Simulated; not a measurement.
# AlN (F-43m):C_Al, thermodynamic levels from a 54-atom cell

Wanted: the transition levels of a substitutional impurity in AlN (F-43m), from a cell of 54 host atoms with 1 Al taken out and 1 C put in.

Main program and level: unnamed code; place-levels on r2SCAN runs: charge-transition levels and formation energies with image-charge correction and potential alignment at the atomic sites; PAW set soft_1.

### Step 1. The structure

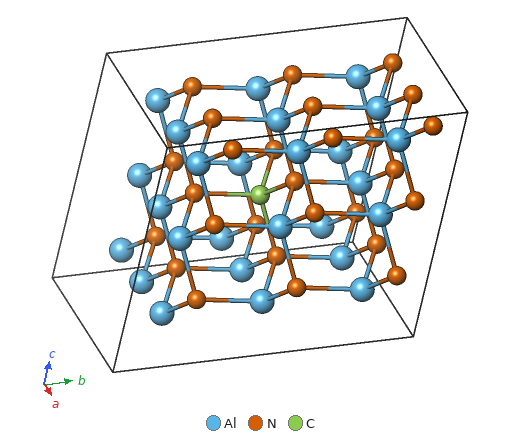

Start, viewed slightly off an axis; aluminium blue, nitrogen orange, carbon green.

The cell holds 54 atoms: 26 Al, 27 N and 1 C. Cell: a = 9.269 Å, b = 9.269 Å, c = 9.269 Å, α = 60.0°, β = 60.0°, γ = 60.0°. It derives from AlN (space group F-43m). Nearest the centre at fractional (0.333, 0.667, 0.667): C35 at 0.00 Å, N34 at 1.89 Å, N30 at 1.89 Å, N18 at 1.89 Å, N36 at 1.89 Å, Al23 at 3.09 Å, Al31 at 3.09 Å, Al5 at 3.09 Å.

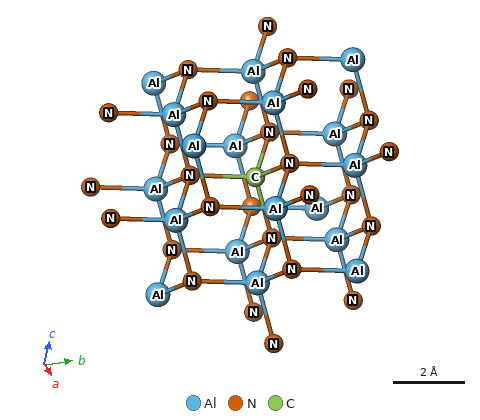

The atoms within 5 Å of the centre.

As a file:

```xyz
54
Lattice="0.0000 6.5542 6.5542 6.5542 0.0000 6.5542 6.5542 6.5542 0.0000" Properties=species:S:1:pos:R:3 pbc="T T T"
Al    0.0000    0.0000    0.0000
N     1.0924    1.0924    1.0924
Al    2.1847    2.1847    0.0000
N     3.2771    3.2771    1.0924
Al    4.3695    4.3695    0.0000
N     5.4618    5.4618    1.0924
Al    2.1847    0.0000    2.1847
N     3.2771    1.0924    3.2771
Al    4.3695    2.1847    2.1847
N     5.4618    3.2771    3.2771
Al    6.5542    4.3695    2.1847
N     7.6466    5.4618    3.2771
Al    4.3695    0.0000    4.3695
N     5.4618    1.0924    5.4618
Al    6.5542    2.1847    4.3695
N     7.6466    3.2771    5.4618
Al    8.7389    4.3695    4.3695
N     9.8313    5.4618    5.4618
Al    0.0000    2.1847    2.1847
N     1.0924    3.2771    3.2771
Al    2.1847    4.3695    2.1847
N     3.2771    5.4618    3.2771
Al    4.3695    6.5542    2.1847
N     5.4618    7.6466    3.2771
Al    2.1847    2.1847    4.3695
N     3.2771    3.2771    5.4618
Al    4.3695    4.3695    4.3695
N     5.4618    5.4618    5.4618
Al    6.5542    6.5542    4.3695
N     7.6466    7.6466    5.4618
Al    4.3695    2.1847    6.5542
N     5.4618    3.2771    7.6466
Al    6.5542    4.3695    6.5542
N     7.6466    5.4618    7.6466
C     8.7389    6.5542    6.5542
N     9.8313    7.6466    7.6466
Al    0.0000    4.3695    4.3695
N     1.0924    5.4618    5.4618
Al    2.1847    6.5542    4.3695
N     3.2771    7.6466    5.4618
Al    4.3695    8.7389    4.3695
N     5.4618    9.8313    5.4618
Al    2.1847    4.3695    6.5542
N     3.2771    5.4618    7.6466
Al    4.3695    6.5542    6.5542
N     5.4618    7.6466    7.6466
Al    6.5542    8.7389    6.5542
N     7.6466    9.8313    7.6466
Al    4.3695    4.3695    8.7389
N     5.4618    5.4618    9.8313
Al    6.5542    6.5542    8.7389
N     7.6466    7.6466    9.8313
Al    8.7389    8.7389    8.7389
N     9.8313    9.8313    9.8313
```

Screening for the image-charge correction: ε∞ = 4.64, ε0 = 8.51, computed on the host (DFPT, PBEsol, on the r2SCAN cell), and a cell off the functional's own equilibrium shifts the ionic part.

The cell's shortest repeat is 9.3 Å.

### Step 2. Charge states

A transition level is the Fermi level at which two charge states cost the same, so each charge needs its own total energy, at its own relaxed structure.

Random displacements of about 0.05 Å break the site symmetry at the start, so that the relaxation can reach a distorted minimum if there is one. Forces are taken at one point at (¼, ¼, ¼). The cell holds 1 electron more than the neutral one, with a uniform background that keeps it neutral on the whole.

The sampling was tested on the host first: at the k-points planned (1x1x1 shifted 0.25 0.25 0.25) its energy lies 0.045 eV an atom from the dense-mesh value, so the final energies take a denser sampling.

One state's input; the others differ in charge, spin, start and seed, and in occupations where the table says so.

The input, qm1.relax/input.yaml:

```yaml
crystal:
  lattice:
    - [0.0, 6.55418986, 6.55418986]
    - [6.55418986, 0.0, 6.55418986]
    - [6.55418986, 6.55418986, 0.0]
  atoms:
    - { symbol: Al, position: [0.0, 0.0, 0.0] }
    - { symbol: "N", position: [0.08333333, 0.08333333, 0.08333333] }
    - { symbol: Al, position: [0.0, 0.0, 0.33333333] }
    - { symbol: "N", position: [0.08333333, 0.08333333, 0.41666667] }
    - { symbol: Al, position: [0.0, 0.0, 0.66666667] }
    - { symbol: "N", position: [0.08333333, 0.08333333, 0.75] }
    - { symbol: Al, position: [0.0, 0.33333333, 0.0] }
    - { symbol: "N", position: [0.08333333, 0.41666667, 0.08333333] }
    - { symbol: Al, position: [0.0, 0.33333333, 0.33333333] }
    - { symbol: "N", position: [0.08333333, 0.41666667, 0.41666667] }
    - { symbol: Al, position: [0.0, 0.33333333, 0.66666667] }
    - { symbol: "N", position: [0.08333333, 0.41666667, 0.75] }
    - { symbol: Al, position: [0.0, 0.66666667, 0.0] }
    - { symbol: "N", position: [0.08333333, 0.75, 0.08333333] }
    - { symbol: Al, position: [0.0, 0.66666667, 0.33333333] }
    - { symbol: "N", position: [0.08333333, 0.75, 0.41666667] }
    - { symbol: Al, position: [0.0, 0.66666667, 0.66666667] }
    - { symbol: "N", position: [0.08333333, 0.75, 0.75] }
    - { symbol: Al, position: [0.33333333, 0.0, 0.0] }
    - { symbol: "N", position: [0.41666667, 0.08333333, 0.08333333] }
    - { symbol: Al, position: [0.33333333, 0.0, 0.33333333] }
    - { symbol: "N", position: [0.41666667, 0.08333333, 0.41666667] }
    - { symbol: Al, position: [0.33333333, 0.0, 0.66666667] }
    - { symbol: "N", position: [0.41666667, 0.08333333, 0.75] }
    - { symbol: Al, position: [0.33333333, 0.33333333, 0.0] }
    - { symbol: "N", position: [0.41666667, 0.41666667, 0.08333333] }
    - { symbol: Al, position: [0.33333333, 0.33333333, 0.33333333] }
    - { symbol: "N", position: [0.41666667, 0.41666667, 0.41666667] }
    - { symbol: Al, position: [0.33333333, 0.33333333, 0.66666667] }
    - { symbol: "N", position: [0.41666667, 0.41666667, 0.75] }
    - { symbol: Al, position: [0.33333333, 0.66666667, 0.0] }
    - { symbol: "N", position: [0.41666667, 0.75, 0.08333333] }
    - { symbol: Al, position: [0.33333333, 0.66666667, 0.33333333] }
    - { symbol: "N", position: [0.41666667, 0.75, 0.41666667] }
    - { symbol: C, position: [0.33333333, 0.66666667, 0.66666667] }
    - { symbol: "N", position: [0.41666667, 0.75, 0.75] }
    - { symbol: Al, position: [0.66666667, 0.0, 0.0] }
    - { symbol: "N", position: [0.75, 0.08333333, 0.08333333] }
    - { symbol: Al, position: [0.66666667, 0.0, 0.33333333] }
    - { symbol: "N", position: [0.75, 0.08333333, 0.41666667] }
    - { symbol: Al, position: [0.66666667, 0.0, 0.66666667] }
    - { symbol: "N", position: [0.75, 0.08333333, 0.75] }
    - { symbol: Al, position: [0.66666667, 0.33333333, 0.0] }
    - { symbol: "N", position: [0.75, 0.41666667, 0.08333333] }
    - { symbol: Al, position: [0.66666667, 0.33333333, 0.33333333] }
    - { symbol: "N", position: [0.75, 0.41666667, 0.41666667] }
    - { symbol: Al, position: [0.66666667, 0.33333333, 0.66666667] }
    - { symbol: "N", position: [0.75, 0.41666667, 0.75] }
    - { symbol: Al, position: [0.66666667, 0.66666667, 0.0] }
    - { symbol: "N", position: [0.75, 0.75, 0.08333333] }
    - { symbol: Al, position: [0.66666667, 0.66666667, 0.33333333] }
    - { symbol: "N", position: [0.75, 0.75, 0.41666667] }
    - { symbol: Al, position: [0.66666667, 0.66666667, 0.66666667] }
    - { symbol: "N", position: [0.75, 0.75, 0.75] }
  host:
    repeats: [3, 3, 3]
    atoms:
      - { symbol: Al, position: [0.0, 0.0, 0.0] }
      - { symbol: "N", position: [0.25, 0.25, 0.25] }
total_charge: -1
basis:
  ecutwfc: 500
  xc_grid: 2
hamiltonian:
  xc: r2scan
  pseudopotentials: { kind: paw, paw: { folder: soft_1 } }
kpoints:
  mp_grid: { grid: [1, 1, 1], shift: [0.25, 0.25, 0.25] }
scf:
  occupations: { method: fixed }
  max_iter: 60
output:
  forces: true
  charged_corrections:
    epsilon: 4.64
    static_epsilon: 8.51
    defect_position: [0.333333, 0.666667, 0.666667]
relax:
  f_tol: 0.02
  max_steps: 80
  random_displacement: { amplitude: 0.05, seed: 193 }
checkpoint:
  write: "../qm1.relax.run"
  compress: false
  write_wavefunctions: true
  write_every: 100000
```

Command:

```
$ dft run input.yaml --threads 4 --pin off --max-ram 7536MiB --backend cpu --events-out ev --progress --plain --runs-dir out
```

Defect states can disperse in a cell of this size, so the energy is taken again at a 2×2×2 shifted mesh, on the relaxed structure.

The run of this state that the levels use, under r2SCAN:

The input, qm1.point/input.yaml:

```yaml
crystal:
  checkpoint: "../qm1.relax.run"
  host: checkpoint
total_charge: -1
basis:
  ecutwfc: 500
  xc_grid: 2
hamiltonian:
  xc: r2scan
  pseudopotentials: { kind: paw, paw: { folder: soft_1 } }
kpoints:
  mp_grid: { grid: [2, 2, 2], shift: [0.5, 0.5, 0.5] }
scf:
  occupations: { method: fermi_dirac, width: 0.01 }
  max_iter: 60
output:
  forces: true
  eigenvalues: true
  charged_corrections:
    epsilon: 4.64
    static_epsilon: 8.51
    defect_position: [0.333333, 0.666667, 0.666667]
  eigenstates: { localisation: true }
  populations: true
  band_densities: [{ bands: [v1, v1] }, { bands: [c1, c1] }]
  write_density: true
  write_potential: true
  volumetric_format: npy
checkpoint:
  read: "../qm1.relax.run"
  write: "../qm1.point.run"
  compress: false
  write_wavefunctions: false
  write_every: 100000
```

Relaxations under r2SCAN at one point at (¼, ¼, ¼); times on 4 threads of Arm Neoverse V1, shared host:

```csv
charge,moment (μB),occupations,outcome,steps,largest displacement against the far atoms (Å),time
−1,0,fixed,converged,13,0.56,98 s
0,1,fixed,converged,10,0.68,3 min
+1,0,fixed,converged,6,0.30,50 s
```

Single points under r2SCAN at a 2×2×2 shifted mesh; times on 4 threads of Arm Neoverse V1, shared host:

```csv
charge,moment (μB),occupations,outcome,time
−1,0,fermi-dirac,converged,44 s
0,1,fermi-dirac,converged,1.7 min
+1,0,fermi-dirac,converged,42 s
```

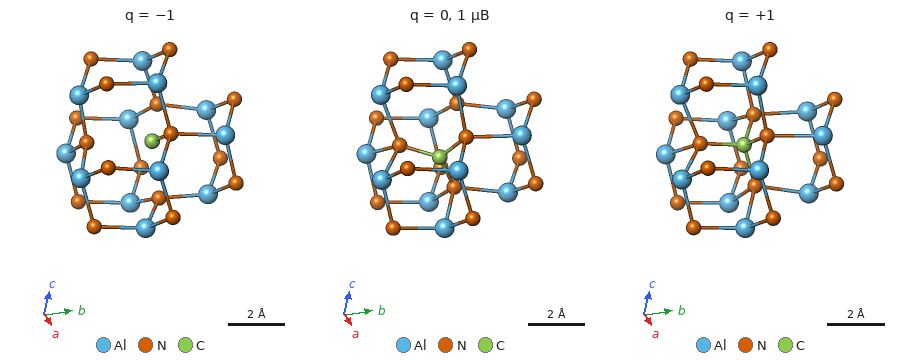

The structures near the centre after relaxation with r2SCAN, by charge.

Distances (Å) from C35 to the nearest atoms after relaxation with r2SCAN:

```csv
charge,moment (μB),1.,2.,3.,4.,5.,6.
−1,0,N 1.31,N 2.35,N 2.35,N 2.35,Al 2.72,Al 2.72
0,1,N 1.50,N 1.50,N 1.50,Al 2.56,Al 2.56,Al 2.56
+1,0,N 1.60,N 1.60,N 1.60,N 1.60,Al 3.06,Al 3.06
```

### Step 3. place-levels, r2SCAN

A charged cell interacts with its images and the background, and its potential has another zero than the host's. place-levels removes the first by a point-charge model, screened by the static dielectric constant since the ions have relaxed around the charge, and the second by comparing potentials at atoms far from the defect.

The host is a run of the defect-free crystal in the same cutoffs, grids and k-points, so that basis and sampling errors cancel in part in the differences. The host is run in a cell of 2 atoms on a matching mesh. Its band edges are searched through the zone by a band path, so the gap is smaller than, or equal to, that on the mesh. Chemical potentials are energies per atom of Al (fcc) and C (diamond), run with the same functional and cutoff. Carbon is taken as diamond, which semilocal functionals can put about 0.1 eV an atom over graphite.

The input, levels.point.yaml:

```yaml
host:
  run: host.point.run
states: [qm1.point.run, q0_M1.point.run, qp1.point.run]
geometry_from:
  qm1.point.run: qm1.relax.run
  q0_M1.point.run: q0_M1.relax.run
  qp1.point.run: qp1.relax.run
  host.point.run: host.relax.run
chemical_potentials:
  Al:
    energy: -540.418346
    dataset: <sha256 of the dataset>
  C:
    energy: -251.553391
    dataset: "<sha256 of the dataset>"
epsilon: 4.64
static_epsilon: 8.51
vertical:
  - { from: qm1.point.run, to: qm1.point_neutral.run }
  - { from: qp1.point.run, to: qp1.point_neutral.run }
```

Command:

```
$ dft place-levels levels.point.yaml -- --threads 4 --pin off --max-ram 7536MiB
```

Numbers of over 12 decimals in the logs are rounded to 6 here.

Output:

```text
[... repeated set-up lines and file paths are left out, and long positions are rounded to six places ...]
(+1/0) 3.098 eV above the valence edge, 0.820 eV under the conduction edge
(0/-1) 4.904 eV above the valence edge, in the conduction band
formation energy of charge +1: +5.016 eV with the Fermi level at the valence edge
formation energy of charge 0: +8.114 eV with the Fermi level at the valence edge
formation energy of charge -1: +13.018 eV with the Fermi level at the valence edge
vertical -1 to 0: no energy, since no alignment is typed
  the change from vertical[0].from (qm1.point.run) to vertical[0].to (qm1.point_neutral.run): by its potential at epsilon 4.64 it stands at 0.376 0.710 0.709, with an rms radius of about 1.7 Å (1.0 1.0 1.0 Å across the planes of the cell's vectors); [...]
vertical +1 to 0: no energy, since no alignment is typed
  the change from vertical[1].from (qp1.point.run) to vertical[1].to (qp1.point_neutral.run): by its potential at epsilon 4.64 it stands at 0.459 0.793 0.793, with an rms radius of about 3.8 Å (2.2 2.2 2.2 Å across the planes of the cell's vectors); [...]
  edges by r2scan, gap 3.918 eV; the host is sampled to repeats of 18.54 Å
  the defect's cells are sampled to repeats of 18.54 Å, like sampling
  charge +1: -24780.6541 eV with its correction of +0.144 eV, at epsilon 8.51, aligned at sites: -0.1523 eV, mean over 19 atomic sites at or beyond 4.63 Å from the host's site at [0.3332, 0.6666, 0.6666] by the defect at [0.3333, 0.6667, 0.6667], with [...]
  charge 0: +0.000 eV for its dipole among its images, +0.225 omitted
  charge -1: -24759.2506 eV with its correction of +0.427 eV, at epsilon 8.51, aligned at sites: -0.1308 eV, mean over 19 atomic sites at or beyond 4.63 Å from the host's site at [0.3332, 0.6666, 0.6666] by the defect at [0.3333, 0.6667, 0.6667], with [...]
  of states[2] (qp1.point.run): it parts from the run at its places by a charge that spreads by about 2.2 Å along one vector (1.3 Å or more is wide), by its potential at epsilon 4.64, taken for that of held ions (one typed too small widens it), where the cell [...]
  of states[1] (q0_M1.point.run): its alignment with the host at atomic sites is doubtful: the mean over the far sites moves by -0.0580 eV from their farther parts to their nearer, more than 0.05 eV. [...]
  of states[0] (qm1.point.run): its alignment with the host at atomic sites is doubtful: the mean over the far sites moves by +0.2335 eV from their farther parts to their nearer, more than 0.05 eV. [...]
  of vertical[0].from (qm1.point.run): its sublattices stand up to 0.0030 Å off the host's, which by the two runs' forces adds about -0.01 eV to its energy against the host's, and moves the band edges: relax the crystal first, and build the cells on it
  of vertical[0].to (qm1.point_neutral.run): stability_check_not_made
  of vertical[1].from (qp1.point.run): it parts from the run at its places by a charge that spreads by about 2.2 Å along one vector (1.3 Å or more is wide), by its potential at epsilon 4.64, taken for that of held ions (one typed too small widens it), where [...]
  of vertical[1].to (qp1.point_neutral.run): stability_check_not_made
```

Run time: 0.31 s. Hardware: 4 threads of Arm Neoverse V1, shared host.

Levels between the charges placed, in eV above the valence top:

```csv
,gap (eV),(+1/0),(0/−1)
r2SCAN,3.92,3.10,4.90
```

Corrections by state:

```csv
charge,moment (μB),image terms and alignment (eV),band filling (eV),ε used,"over the lowest of its charge, as the program ranks them, band filling apart (eV)"
+1,0.0,0.144,-,8.51,0.000
0,1.0,0.000,-,-,0.000
−1,0.0,0.427,-,8.51,0.000
```

The charged structures listed were also run neutral, and place-levels reads from each pair, by the potential or the spins, how wide the charge is by which they differ; that can be the carrier of either run.

```csv
charge,rms radius (Å),spread where it is widest against the cell (Å),wide from (Å),reading
+1,3.8,2.22,1.31,wide
−1,1.7,0.97,1.31,narrow
```

The neutral runs of these pairs need not share the spin of the lowest neutral state, and very wide values only mean spread over the cell.

From the program's caveats on the states, each cut to its opening words:

- charge +1: it parts from the run at its places by a charge that spreads by about 2.2 Å along one vector (1.3 Å or more is wide), by its potential at epsilon 4.64, taken [...]
- charge +1: its alignment with the host at atomic sites is doubtful: the mean over the far sites moves by -0.2604 eV from their farther parts to their nearer, more than [...]
- charge 0 (1 μB): its alignment with the host at atomic sites is doubtful: the mean over the far sites moves by -0.0580 eV from their farther parts to their nearer, more than [...]
- charge 0 (1 μB): the far atoms show a dipole or second moment of the defect's charge, for which the correction takes or leaves out 0.225 eV: further moments aren't read, and [...]
- charge 0 (1 μB): flagged: stability check not made
- charge −1: its alignment with the host at atomic sites is doubtful: the mean over the far sites moves by +0.2335 eV from their farther parts to their nearer, more than [...]
- charge −1: its sublattices stand up to 0.0030 Å off the host's, which by the two runs' forces adds about -0.01 eV to its energy against the host's, and moves the band [...]

Chemical potentials of the elements' reference phases, run alike. Formation energies (elemental references), with the Fermi level at the valence top and at the conduction bottom (gap 3.92 eV):

```csv
charge,at valence top (eV),at conduction bottom (eV),correction included (eV)
+1,5.02,8.93,0.14
0,8.11,8.11,0.00
−1,13.02,9.10,0.43
```

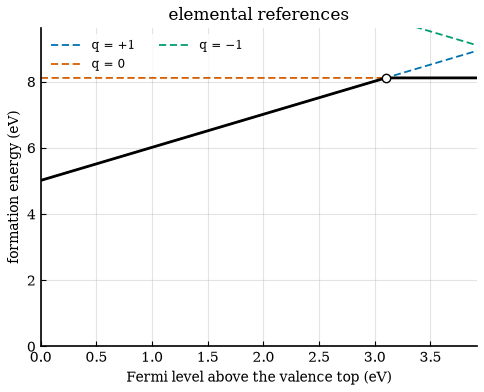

Formation energy against Fermi level; the thick line follows the lowest charge state and circles mark the transition levels.

The charge transition levels (eV, zero at the valence-band top of the host):

```csv
,conduction bottom,valence top
C_Al,3.92,0.00
```

```csv
,level,energy (eV)
C_Al,(+1/0),3.10
```

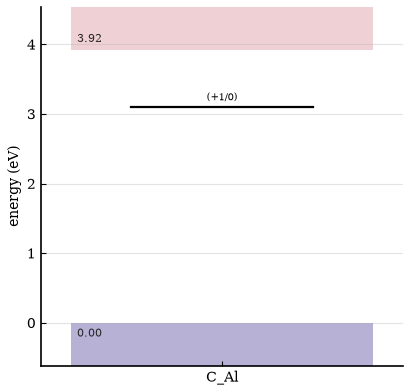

Charge transition levels. Shaded: valence and conduction bands.

### Step 4. The same at the relaxations' own k-points

The relaxations' own energies give the levels at their sampling, for comparison.

The input, levels.relax_mesh.yaml:

```yaml
host:
  run: host.relax.run
states: [qm1.relax.run, q0_M1.relax.run, qp1.relax.run]
chemical_potentials:
  Al:
    energy: -540.418346
    dataset: <sha256 of the dataset>
  C:
    energy: -251.553391
    dataset: "<sha256 of the dataset>"
```

Command:

```
$ dft place-levels levels.relax_mesh.yaml -- --threads 4 --pin off --max-ram 7536MiB
```

Output:

```text
(+1/0) 2.873 eV above the valence edge, 0.997 eV under the conduction edge
(0/-1) 4.754 eV above the valence edge, in the conduction band
formation energy of charge +1: +5.063 eV with the Fermi level at the valence edge
formation energy of charge 0: +7.936 eV with the Fermi level at the valence edge
formation energy of charge -1: +12.691 eV with the Fermi level at the valence edge
  edges by r2scan, gap 3.870 eV; the host is sampled to repeats of 9.27 Å
[... the lines on each state left out ...]
```

It took 0.1 s on 4 threads.

Levels between neighbouring charges, in eV above the valence top:

```csv
,gap (eV),(+1/0),(0/−1)
"one point at (¼, ¼, ¼)",3.87,2.87,4.75
a 2×2×2 shifted mesh,3.92,3.10,4.90
```

Going from one point at (¼, ¼, ¼) to a 2×2×2 shifted mesh moves the levels that carry no band-filling term by up to 0.22 eV and formation energies against the elements by up to 0.33 eV.

### Step 5. Results

| Property | Result |
| --- | --- |
| gap of the host | 3.92 eV (r2SCAN) |
| level (plus 1/0) | 3.10 eV above the valence top |
| level (0/minus 1) | 4.90 eV above the valence top, past the conduction bottom |
| lowest of the charges placed, just above the valence top (0.02 eV) | +1 |
| lowest of the charges placed, just below the conduction bottom (0.02 eV) | 0 |
| lowest formation energy at mid-gap of the charges run, elemental references | 6.98 eV |

**Reading.** Of the charges placed (−1, 0 and +1), the lowest changes at 3.10 eV (+1/0) above the valence top, in a gap of 3.92 eV. Charges above +1 were not placed, so these runs say nothing of levels that involve them. States placed: +1 at 0 μB; 0 at 1 μB; −1 at 0 μB. Other spin states or structures, where not listed, weren't placed. C is taken at its element; compounds, which aren't counted here, bound the chemical potentials and would shift these formation energies. Going from one point at (¼, ¼, ¼) to a 2×2×2 shifted mesh moves the levels that carry no band-filling term by up to 0.22 eV and formation energies against the elements by up to 0.33 eV. The program doubts the alignment of potentials for at least one state, a sign that the cell is small. What this leaves open: r2SCAN makes the gap too small and tends to spread out bound carriers; where a gas molecule sets a chemical potential or the host's formation energy, its binding is uncorrected; force components of up to 0.20 eV/Å remain in a run at the final settings.

[Logs are printed without paths, hosts, clocks, repeated set-up lines and the standing remarks that a program may print on its own settings, such as how far it seeks lower states.]

[Hosts, paths, dates, database ids (printed as entryN), source tags and the programs' standing remarks are cut or masked in the printed files.]

[Where a table of states has a column of steps, it counts the stored structures, which are thinned; the runs took as many ionic steps or more.]

[A defect's name tells the site on which it was built; relaxed atoms can leave that site.]

[For some hosts the program warned that the k-mesh of the response run may be too coarse for force constants and the static dielectric constant; such warnings are not shown here.]
